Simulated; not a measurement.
## NaFeO2: parallel and opposed starts

Aim: find out whether NaFeO2 carries moments, and which collinear order costs least.

Method: PBEsol with U = 4.5 eV on Fe d; plane-wave spin-polarised DFT, collinear, PAW, self-consistent single point; PAW set soft_1.

The database entry behind the starting cell differs from later determinations by our own check (an axis about 1.0 % short against later determinations), so it need not match the best structure at ambient conditions.

## 1. The structure

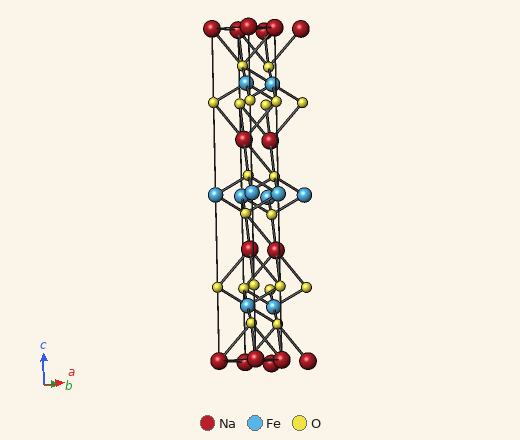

Start, viewed slightly off an axis; sodium red, iron blue, oxygen yellow. 1×2×1 cells are drawn. This picture shows the conventional cell, with its axes. Bonds to atoms that aren't drawn are left out. Some periodic images of atoms are drawn too.

## 2. Order 1, typed as ferro +

A self-consistent run from these starting moments shows which magnetic state they lead to.

All moments start parallel, the simplest order.

Contents of input.yaml:

```yaml
crystal:
  lattice:
    - [1.5093688722, 0.8714345246, 5.311356463]
    - [-1.5093688722, 0.8714345246, 5.311356463]
    - [0.0, -1.7428690493, 5.311356463]
  atoms:
    - { symbol: Na, position: [0.0, 0.0, 0.0] }
    - { symbol: Fe, position: [0.5, 0.5, 0.5], spin: 4.0 }
    - { symbol: O, position: [0.778, 0.778, 0.778] }
    - { symbol: O, position: [0.222, 0.222, 0.222] }
magnetization:
  spin_polarized: true
kpoints:
  mp_grid: { grid: [10, 10, 10] }
hamiltonian:
  xc: pbesol
  hubbard: { sites: [{ species: Fe, l: d, u_eff: 4.5 }] }
  pseudopotentials: { kind: paw, paw: { folder: soft_1 }, xc_functional: pbe }
scf:
  occupations: { method: fermi_dirac, width: 0.05 }
checkpoint:
  write: ground.run
  compress: false
  write_wavefunctions: false
  write_every: 100000
```

Command:

```sh
dft run input.yaml --threads 4 --pin off --max-ram 8192MiB --backend cpu --events-out ev --progress --plain --runs-dir out
```

Numbers of over 12 decimals in the logs are rounded to 6 here.

What it wrote:

```text
basis.fft_grid_basis auto: the FFT boxes are laid along the combinations [[1, 0, -1], [0, 1, -1], [0, 0, 1]] of the cell's own vectors, 3.019, 3.019 and 5.590 Å long. The dense box has 24×24×40 points. Along the cell's own vectors, as sized, it would have 40×40×40, 2.78 times as many. Of the 12 symmetry operations that the crystal satisfies within crystal.symmetry.tolerance (time reversal apart; of a slab, those that [...]
Na: projections on atomic orbitals take those of the free atom [He] 2s2 2p6 3s1, of charge +0.00 (hamiltonian.pseudopotentials.projection_atoms); the dataset's partial waves leave at most 1.8e-8 of an orbital's norm unspanned inside its sphere
Fe: projections on atomic orbitals take those of the free atom [Ne] 3s2 3p6 3d6 4s2, of charge +0.00 (hamiltonian.pseudopotentials.projection_atoms); the dataset's partial waves leave at most 1.1e-6 of an orbital's norm unspanned inside its sphere
O: projections on atomic orbitals take those of the free atom [He] 2s2 2p4, of charge +0.00 (hamiltonian.pseudopotentials.projection_atoms); the dataset's partial waves leave at most 1.9e-8 of an orbital's norm unspanned inside its sphere
Engine: dft, aarch64-unknown-linux-gnu
Pseudopotentials: kind: paw
Pseudopotential: Na, paw, valence charge 9, recommended cutoff 420 eV (normal), soft_1/Na.paw
Pseudopotential: Fe, paw, valence charge 16, recommended cutoff 420 eV (normal), soft_1/Fe.paw
Pseudopotential: O, paw, valence charge 6, recommended cutoff 420 eV (normal), soft_1/O.paw
Functional definition: PBEsol
  exchange = pbesol_x
  correlation = pbesol_c
Crystal: 4 atoms, lattice volume = 41.917 Å³
Basis set: ecut = 420 eV, 803 PW (Γ), FFT grids on a1−a3, a2−a3, a3
Bands: 25, of which v1, the nominal top of the filled ones, is band 19 counted from 1 (18 counted from 0)
Symmetry: 12 space group operations
Space group: R-3m (ITA 166), of the structure as read, at distance tolerance 3.5e-5 Å
Magnetic group: BNS 166.97 (UNI 1327), of the structure as read, at distance tolerance 3.5e-5 Å
k-points: 116 of 1000
Non-local potential: Na, projectors of the file, l = 0: 3, l = 1: 2, l = 2: 1
Non-local potential: Fe, projectors of the file, l = 0: 3, l = 1: 2, l = 2: 3, l = 3: 1
Non-local potential: O, projectors of the file, l = 0: 2, l = 1: 2, l = 2: 1
PAW form: soft (Blöchl's): semilocal exchange-correlation on the pseudo side does not see the compensation charge
PAW frozen core: Na, regenerated for the run's functional, and the local potential with it (the file was generated under x = pbe(κ = 0.804, μ = 0.219515), c = pbe(β = 0.066725))
PAW frozen core: Fe, regenerated for the run's functional, and the local potential with it (the file was generated under x = pbe(κ = 0.804, μ = 0.219515), c = pbe(β = 0.066725))
PAW frozen core: O, regenerated for the run's functional, and the local potential with it (the file was generated under x = pbe(κ = 0.804, μ = 0.219515), c = pbe(β = 0.066725))
PAW one-centre angular grid: Na, 110 points (default); XC on 64 Gauss nodes
PAW one-centre angular grid: Fe, 590 points (default); XC on 64 Gauss nodes
PAW one-centre angular grid: O, 110 points (default); XC on 64 Gauss nodes
Initial density: superposition of atomic densities (chi_scale 0.1, normalization cell, long waves kept (reshape's long-wave potential 0.18 eV rms))
Starting moments: Σ|m| = 4 μB on 1 of 4 sites
Initial wavefunctions: pseudopotential atomic-orbital guess
Functional: x = pbesol(κ = 0.804, μ = 0.123457), c = pbesol(β = 0.046)
SCF iter   1: F=—  HF=-7044.457346 eV  |F-HF|=—  |Δ(HF+E_count)|=         —  Δρ=5.55e-2 (↑5.55e-2 ↓5.45e-2)  dr2=2.58e0  dr2_m=3.84e-1  M=4.718 μB ∫|m|=4.718 μB  β_m=1.00  ethr=3.10e-3  ⟨swp⟩=5.2  Hψ=22585  notcnv=0
preconditioner: auto → Kerker (q_TF=auto, 2.672 Å⁻¹)  [metal: Δε(μ)=0.007 eV  Ē_g=17.291 eV  σ=0.050 eV  W_gap=0.03  n_scr=16 (ndim 8)  ℏωp=29.8 eV  f_vac=0.000  D(μ)=2.71/eV (n_scr^D=28)]
spin=Collinear: Kerker preconditioning applied to the charge; magnetization (m = ρ↑ − ρ↓) channel mixes plain (no charge-response kernel on spin).
SCF iter   2: F=—  HF=-7044.274511 eV  |F-HF|=—  |Δ(HF+E_count)|=   1.83e-1  Δρ=3.39e-2 (↑3.00e-2 ↓3.39e-2)  dr2=1.24e0  dr2_m=1.63e-1  M=5.000 μB ∫|m|=5.000 μB  β_m=1.00  ethr=3.10e-3  ⟨swp⟩=2.4  Hψ=10905  notcnv=0  defer=200
preconditioner: auto → none  [insulator: Δε(μ)=0.648 eV  Ē_g=17.350 eV  σ=0.050 eV  W_gap=1.00  n_scr=16 (ndim 8)  ℏωp=29.8 eV  f_vac=0.000  D(μ)=0.00/eV (n_scr^D=0)  ε∞_Penn≈4.0]
SCF iter   3: F=—  HF=-7044.047458 eV  |F-HF|=—  |Δ(HF+E_count)|=   2.27e-1  Δρ=1.47e-2 (↑1.47e-2 ↓1.47e-2)  dr2=2.62e-1  dr2_m=4.32e-3  M=5.000 μB ∫|m|=5.000 μB  β_m=0.30  ethr=3.10e-3  ⟨swp⟩=2.6  Hψ=9628  notcnv=0  defer=200
SCF iter   4: F=—  HF=-7044.202724 eV  |F-HF|=—  |Δ(HF+E_count)|=   1.55e-1  Δρ=7.94e-3 (↑6.23e-3 ↓7.94e-3)  dr2=3.74e-2  dr2_m=3.79e-3  M=5.000 μB ∫|m|=5.000 μB  β_m=0.30  ethr=7.07e-4  ⟨swp⟩=2.3  Hψ=11264  notcnv=0  defer=195
SCF iter   5: F=—  HF=-7044.303499 eV  |F-HF|=—  |Δ(HF+E_count)|=   1.01e-1  Δρ=3.74e-3 (↑3.41e-3 ↓3.74e-3)  dr2=5.55e-3  dr2_m=1.43e-3  M=5.000 μB ∫|m|=5.000 μB  β_m=1.00  ethr=1.01e-4  ⟨swp⟩=2.2  Hψ=10791  notcnv=0  defer=192
SCF iter   6: F=—  HF=-7044.350352 eV  |F-HF|=—  |Δ(HF+E_count)|=   4.69e-2  Δρ=1.04e-3 (↑7.11e-4 ↓1.04e-3)  dr2=8.36e-4  dr2_m=6.00e-5  M=5.000 μB ∫|m|=5.000 μB  β_m=1.00  ethr=1.50e-5  ⟨swp⟩=2.0  Hψ=10803  notcnv=0  defer=191
SCF iter   7: F=—  HF=-7044.370569 eV  |F-HF|=—  |Δ(HF+E_count)|=   2.02e-2  Δρ=4.39e-4 (↑4.06e-4 ↓4.39e-4)  dr2=1.39e-4  dr2_m=2.23e-5  M=5.000 μB ∫|m|=5.000 μB  β_m=0.30  ethr=2.26e-6  ⟨swp⟩=2.0  Hψ=8836  notcnv=0  defer=190
SCF iter   8: F=—  HF=-7044.381453 eV  |F-HF|=—  |Δ(HF+E_count)|=   1.09e-2  Δρ=4.30e-4 (↑2.07e-4 ↓4.30e-4)  dr2=1.71e-5  dr2_m=3.52e-5  M=5.000 μB ∫|m|=5.000 μB  β_m=1.00  ethr=3.75e-7  ⟨swp⟩=2.0  Hψ=9958  notcnv=0  defer=190
SCF iter   9: F=—  HF=-7044.386825 eV  |F-HF|=—  |Δ(HF+E_count)|=   5.37e-3  Δρ=1.52e-4 (↑1.52e-4 ↓1.43e-4)  dr2=4.12e-6  dr2_m=5.75e-6  M=5.000 μB ∫|m|=5.000 μB  β_m=0.30  ethr=4.62e-8  ⟨swp⟩=2.0  Hψ=9988  notcnv=0  defer=190
Mixer restart at iter 9: flushing history
spin-set hold released at iteration 9 (settled: charge residual and site-moment steps within their bounds): the magnetisation degrees of freedom join the quasi-Newton model from the next iteration; the mixer history was flushed
SCF iter  10: F=—  HF=-7044.389670 eV  |F-HF|=—  |Δ(HF+E_count)|=   2.84e-3  Δρ=1.78e-4 (↑1.59e-4 ↓1.78e-4)  dr2=4.22e-6  dr2_m=7.98e-6  M=5.000 μB ∫|m|=5.000 μB  β_m=0.65  ethr=1.11e-8  ⟨swp⟩=2.0  Hψ=9907  notcnv=0  defer=190
SCF iter  11: F=—  HF=-7044.392646 eV  |F-HF|=—  |Δ(HF+E_count)|=   2.98e-3  Δρ=1.21e-4 (↑8.29e-5 ↓1.21e-4)  dr2=2.54e-6  dr2_m=2.92e-6  M=5.000 μB ∫|m|=5.000 μB  β_m=0.81  ethr=1.11e-8  ⟨swp⟩=3.0  Hψ=13950  notcnv=0  defer=190
SCF iter  12: F=—  HF=-7044.392657 eV  |F-HF|=—  |Δ(HF+E_count)|=   1.18e-5  Δρ=2.04e-4 (↑7.35e-5 ↓2.04e-4)  dr2=2.62e-5  dr2_m=2.22e-6  M=5.000 μB ∫|m|=5.000 μB  β_m=0.63  ethr=6.85e-9  ⟨swp⟩=2.0  Hψ=9960  notcnv=0  defer=190  recentre
SCF iter  13: F=—  HF=-7044.392652 eV  |F-HF|=—  |Δ(HF+E_count)|=   5.36e-6  Δρ=4.21e-5 (↑4.21e-5 ↓2.70e-5)  dr2=7.18e-7  dr2_m=2.49e-7  M=5.000 μB ∫|m|=5.000 μB  β_m=0.70  ethr=6.85e-9  ⟨swp⟩=2.0  Hψ=9933  notcnv=0  defer=190
SCF iter  14: F=—  HF=-7044.392653 eV  |F-HF|=—  |Δ(HF+E_count)|=   4.46e-7  Δρ=1.94e-5 (↑9.44e-6 ↓1.94e-5)  dr2=1.91e-7  dr2_m=3.68e-8  M=5.000 μB ∫|m|=5.000 μB  β_m=0.65  ethr=1.94e-9  ⟨swp⟩=2.0  Hψ=7025  notcnv=0  defer=190
iter 15 met the thresholds in force, and the SCF goes on: an eigenvalue changes by 1.06 meV, over its tolerance of 0.50 meV (output.eigenvalues, Limitations)
SCF iter  15: F=-7044.392653 eV  HF=-7044.392653 eV  |F-HF|=1.97e-8  |Δ(HF+E_count)|=   3.47e-8  Δρ=7.92e-6 (↑4.10e-6 ↓7.92e-6)  dr2=2.63e-8  dr2_m=1.07e-8  M=5.000 μB ∫|m|=5.000 μB  β_m=0.68  ethr=2.70e-10  ⟨swp⟩=2.5  Hψ=11268  notcnv=0
SCF iter  16: F=-7044.392653 eV  HF=-7044.392653 eV  |F-HF|=8.55e-10  |Δ(HF+E_count)|=   2.14e-9  Δρ=1.03e-6 (↑5.97e-7 ↓1.03e-6)  dr2=1.03e-9  dr2_m=1.30e-10  M=5.000 μB ∫|m|=5.000 μB  ethr=7.10e-11  ⟨swp⟩=1.0  Hψ=14200  notcnv=0
SCF 1 converged in 16 iterations: F = -7044.392653 eV  dr2 = 1.03e-9
  greatest PAW one-centre occupation: 1.002 electrons in one spin orbital (limit 2), on the Fe atom at site 1 (counted from 0), in its partial waves of l = 1
SCF converged after 16 iterations
an eigenvalue changed by more than its tolerance at an iteration that met the thresholds in force, so the SCF went on 1 time: the last check found none over its tolerance
Magnetization: 5.0000 μB (21.0000 up, 16.0000 down)
Absolute magnetization: 5.0002 μB (∫|ρ↑−ρ↓|, with the PAW one-centre terms)
Spin contamination: 0.0037 ħ² per cell (⟨S²⟩ above its minimum at these occupations)
Per-site moments (μB) at R_I (Å): [(0.010056, 1.025844), (3.882882, 0.805692), (0.299130, 0.805692), (0.299130, 0.805692)]
Free energy (F): -7044.392653 eV
Harris-Foulkes:  -7044.392653 eV  (|F-HF|=8.55e-10)
Internal energy: -7044.392652 eV  (E = F + TS)
E sigma→0 (E₀):  -7044.392652 eV
Entropy (-TS):   -0.000000 eV (-0.000 meV/atom)
Fermi energy:    10.514124 eV
--- Per-component energies (eV) ---
  E_band       = -533.411030
  E_kinetic    = 774.208420
  E_local      = -4963.674058  (includes V_loc(G=0)·N_el)
  E_nonlocal   = 676.906096
  E_hartree    = 1929.734761
  E_xc         = -287.778996
  E_vxc        = -370.432017  (∫ρ·V_xc dr)
  E_hubbard    = 1.498322  (on-site DFT+U / exact-exchange correction)
  E_vhub       = -10.089319  (the Hubbard potential's part of the band-sum identity)
  E_paw        = -1944.891528  (= ΣΔE_a)
  E_vpaw       = -499.800444  (= ΣTr[D̂ρ^β])
  E_aug_tail   = 0.000545  (compensation charges beyond the density's cutoff)
  E_ewald      = -3230.700684
  E_core_change = 0.304472  (= ΣΔE_core)
  E_smearing   = -0.000000  (= −TS)
  E_closure    = -0.000000  (closes the sum)
  Σ components = -7044.392653   (vs F -7044.392653, Δ=0.00e0)
Occupation matrices written to <dir>
```

It took 4.6 s on 4 threads of Arm Neoverse V2, shared host; peak memory 0.48 GiB; 17 s of CPU time.

Site moment by atom:

| atom | site moment (μB) |
| --- | --- |
| Na1 | 0.01 |
| Fe2 | 3.88 |
| O3 | 0.30 |
| O4 | 0.30 |

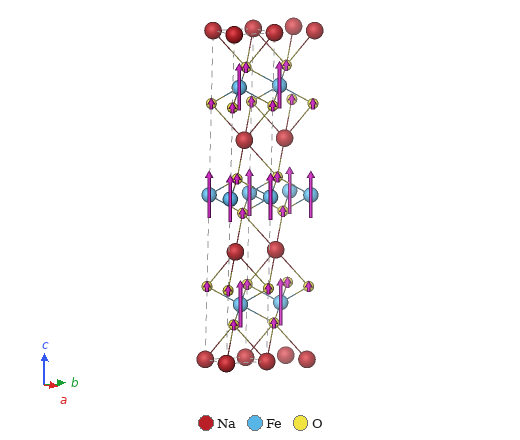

Site moment as arrows, the longest 3.88 μB. Up and down stand for the sign. Arrows give size and sign along the axis of quantisation, drawn up and down the page. Each arrow also spans its atom, so small moments look longer than they are. Bonds to atoms that aren't drawn are left out. 1×2×1 conventional cells are drawn. Some periodic images of atoms are drawn too.

The run ends ferromagnetic, with moments up to 3.88 μB.

## 3. Order 2, typed as antiferro q=(0,0,1/2) +−

Wavevectors q are in fractions of the reciprocal vectors of the first cell as typed.

Opposed moments come next; the k mesh has the same density, so that energies compare.

To compare like with like, the orbital state of the lowest run so far is carried over.

The cell is doubled to 8 atoms to hold this order.

Contents of input.yaml:

```yaml
crystal:
  lattice:
    - [1.5093688722, 0.8714345246, 5.311356463]
    - [-1.5093688722, 0.8714345246, 5.311356463]
    - [0.0, -3.4857380986, 10.622712926]
  atoms:
    - { symbol: Na, position: [0.0, 0.0, 0.0] }
    - { symbol: Na, position: [0.0, 0.0, 0.5] }
    - { symbol: Fe, position: [0.5, 0.5, 0.25], spin: 4.0 }
    - { symbol: Fe, position: [0.5, 0.5, 0.75], spin: -4.0 }
    - { symbol: O, position: [0.778, 0.778, 0.389] }
    - { symbol: O, position: [0.778, 0.778, 0.889] }
    - { symbol: O, position: [0.222, 0.222, 0.111] }
    - { symbol: O, position: [0.222, 0.222, 0.611] }
magnetization:
  spin_polarized: true
kpoints:
  mp_grid: { grid: [10, 10, 5] }
hamiltonian:
  xc: pbesol
  hubbard:
    occupation_matrices:
      a1_more:
        matrix:
          - [0.9962, 0.0, 0.0, 0.0, 0.0]
          - [0.0, 0.9961, 0.0, 0.0, 0.0022]
          - [0.0, 0.0, 0.9961, 0.0022, 0.0]
          - [0.0, 0.0, 0.0022, 0.9955, 0.0]
          - [0.0, 0.0022, 0.0, 0.0, 0.9955]
      a1_less:
        matrix:
          - [0.0866, 0.0, 0.0, 0.0, 0.0]
          - [0.0, 0.1996, 0.0, 0.0, -0.1023]
          - [0.0, 0.0, 0.1996, -0.1023, 0.0]
          - [0.0, 0.0, -0.1023, 0.1752, 0.0]
          - [0.0, -0.1023, 0.0, 0.0, 0.1752]
    sites:
      - { site: 2, l: d, u_eff: 4.5, starting_ns: [{ spin: up, occupation_matrix: a1_more }, { spin: down, occupation_matrix: a1_less }] }
      - { site: 3, l: d, u_eff: 4.5, starting_ns: [{ spin: up, occupation_matrix: a1_less }, { spin: down, occupation_matrix: a1_more }] }
  pseudopotentials: { kind: paw, paw: { folder: soft_1 }, xc_functional: pbe }
scf:
  occupations: { method: fermi_dirac, width: 0.05 }
  lower_state_search: "off"
checkpoint:
  write: ground.run
  compress: false
  write_wavefunctions: false
  write_every: 100000
```

What it wrote:

```text
[...]
Crystal: 8 atoms, lattice volume = 83.833 Å³
Basis set: ecut = 420 eV, 1629 PW (Γ), FFT grids on a1−a2, a2, −a1−a2+a3
Bands: 50, of which v1, the nominal top of the filled ones, is band 37 counted from 1 (36 counted from 0)
Symmetry: 4 space group operations
[...]
k-points: 141 of 500
[...]
Starting moments: Σ|m| = 8 μB on 2 of 8 sites
Starting magnetic order: antiferromagnet; a translation exchanges its spin sublattices: spin-degenerate at every k-point
[...]
SCF iter   1: F=—  HF=-14089.580063 eV  |F-HF|=—  |Δ(HF+E_count)|=         —  Δρ=5.26e-2 (↑5.26e-2 ↓5.26e-2)  dr2=5.30e0  dr2_m=4.89e-1  M=0.000 μB ∫|m|=8.382 μB  β_m=1.00  ethr=3.10e-3  ⟨swp⟩=6.0  Hψ=24700  notcnv=0  defer=71
[...]
spin=Collinear: Resta preconditioning applied to the charge; magnetization (m = ρ↑ − ρ↓) channel mixes plain (no charge-response kernel on spin).
SCF iter   2: F=—  HF=-14088.825267 eV  |F-HF|=—  |Δ(HF+E_count)|=   7.55e-1  Δρ=2.87e-2 (↑2.87e-2 ↓2.87e-2)  dr2=2.01e0  dr2_m=2.22e-1  M=0.000 μB ∫|m|=8.891 μB  β_m=1.00  ethr=3.10e-3  ⟨swp⟩=2.6  Hψ=13528  notcnv=0  defer=605
[...]
SCF iter   7: F=—  HF=-14088.963031 eV  |F-HF|=—  |Δ(HF+E_count)|=   2.99e-2  Δρ=1.55e-3 (↑1.55e-3 ↓1.55e-3)  dr2=5.47e-3  dr2_m=4.99e-4  M=0.000 μB ∫|m|=8.849 μB  β_m=0.30  ethr=3.56e-6  ⟨swp⟩=2.1  Hψ=13882  notcnv=0  defer=760
[...]
spin-set hold released at iteration 7 (site moments contracting): the magnetisation degrees of freedom join the quasi-Newton model from the next iteration; the mixer history was flushed
SCF iter   8: F=—  HF=-14088.975783 eV  |F-HF|=—  |Δ(HF+E_count)|=   1.28e-2  Δρ=3.77e-4 (↑3.77e-4 ↓3.77e-4)  dr2=2.75e-4  dr2_m=6.09e-5  M=0.000 μB ∫|m|=8.862 μB  β_m=0.55  ethr=3.56e-6  ⟨swp⟩=2.0  Hψ=12379  notcnv=0  defer=760
[...]
SCF iter  13: F=-14088.989373 eV  HF=-14088.989373 eV  |F-HF|=3.10e-8  |Δ(HF+E_count)|=   3.56e-8  Δρ=5.05e-6 (↑5.05e-6 ↓5.05e-6)  dr2=4.86e-8  dr2_m=3.64e-9  M=0.000 μB ∫|m|=8.871 μB  ethr=1.35e-10  ⟨swp⟩=3.0  Hψ=14329  notcnv=0
SCF 1 converged in 13 iterations: F = -14088.989373 eV  dr2 = 4.86e-8
[...]
SCF converged after 13 iterations
Magnetization: 0.0000 μB (37.0000 up, 37.0000 down)
Absolute magnetization: 8.8816 μB (∫|ρ↑−ρ↓|, with the PAW one-centre terms)
[...]
Per-site moments (μB) at R_I (Å): [(9.915960645641062e-17, 1.025844), (-1.0436599858930484e-16, 1.025844), (3.822099, 0.805692), (-3.822099, 0.805692), (0.083421, 0.805692), (-0.083421, 0.805692), (0.083421, 0.805692), (-0.083421, 0.805692)]
Free energy (F): -14088.989373 eV
[...]
Internal energy: -14088.989373 eV  (E = F + TS)
E sigma→0 (E₀):  -14088.989373 eV
Entropy (-TS):   -0.000000 eV (-0.000 meV/atom)
Fermi energy:    10.566866 eV
[...]
--- Specified on-site occupations, and those of the state reported ---
  electrons in the specified blocks: 11.6312 specified, 11.6971 found
  site 3 (l=d) ↑: largest change of an orbital's occupation 0.0297; electrons 0.8362 specified, 0.8811 found; spectral distance 0.0379
  site 2 (l=d) ↓: largest change of an orbital's occupation 0.0297; electrons 0.8362 specified, 0.8811 found; spectral distance 0.0379
[...]
Occupation matrices written to <dir>
```

The job ended after 8.7 s (4 threads; peak memory 1.1 GiB; 34 s of CPU time).

Site moment by atom:

| atom | site moment (μB) |
| --- | --- |
| Na1 | 0.00 |
| Na2 | 0.00 |
| Fe3 | 3.82 |
| Fe4 | -3.82 |
| O5 | 0.08 |
| O6 | -0.08 |
| O7 | 0.08 |
| O8 | -0.08 |

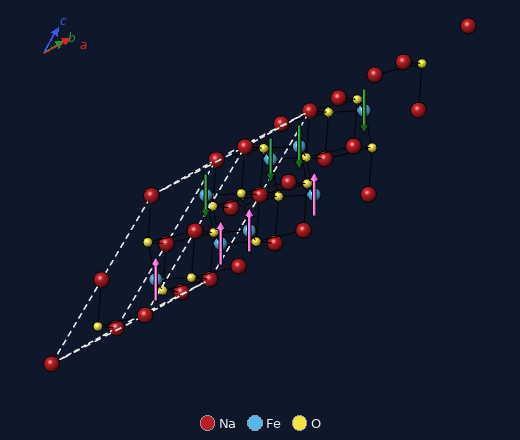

Site moment as arrows, the longest 3.82 μB. Up and down stand for the sign. Arrows give size and sign along the axis of quantisation, drawn up and down the page. The two directions have two colours. Bonds to atoms that aren't drawn are left out. 2×2×1 cells are drawn. Some periodic images of atoms are drawn too.

The run ends antiferromagnetic, with moments up to 3.82 μB, 25.5 meV an atom below the first run in free energy.

[end of part 1 of 2]

[Logs and program files are shortened in this print: banners, set-up blocks, solver, clock and traceback lines can be left out without a mark of their own.]

[Logs are printed without paths, hosts, clocks, repeated set-up lines and the standing remarks that a program may print on its own settings, such as how far it seeks lower states.]

[Hosts, paths, dates, database ids (printed as entryN), source tags and the programs' standing remarks are cut or masked in the printed files.]

[Where a cell is said to come from a database of computed structures, the database is the Materials Project.]
